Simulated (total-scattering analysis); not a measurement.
# Amorphous Si: g(r) and the number of neighbours

600 atoms of amorphous Si at 300 K were simulated by classical molecular dynamics, Tersoff potential (Tersoff, Phys. Rev. B 39, 5566 (1989)). The density is 2.29 g/cm³. All curves are averages over 8.4 ps. How it was made: 600 atoms placed at random at 2.35 g/cm³, melted at 3500 K for 8 ps, cooled at 50 K/ps. So fast a quench leaves no time for crystals. In real amorphous material nearly every atom has four neighbours; what goes beyond that here comes from the fast quench and the potential.

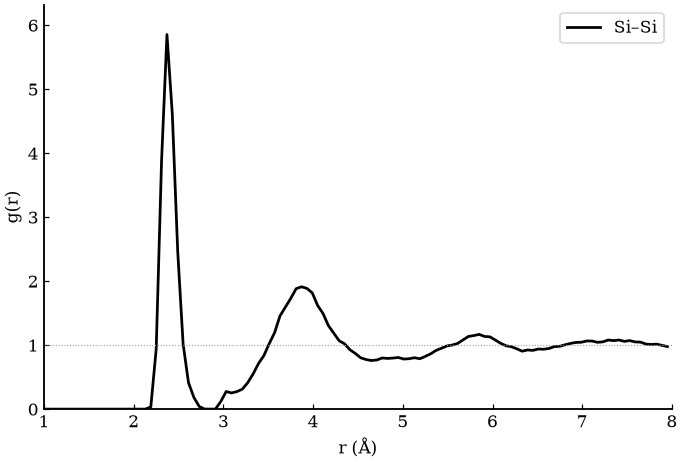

The Si–Si curve has its first peak at 2.38 Å and its first minimum at 2.84 Å. Counting up to there gives 4.14 Si atoms around each Si. Between this shell and the next g(r) falls nearly to zero, so the count doesn't depend on the exact end. At larger r the curves settle towards 1, since the order is only local.

Measured cost: 96 s on 1 thread of Arm Neoverse V1, shared host (LAMMPS, dynamics of 72085 steps in all, Si, 600 atoms).
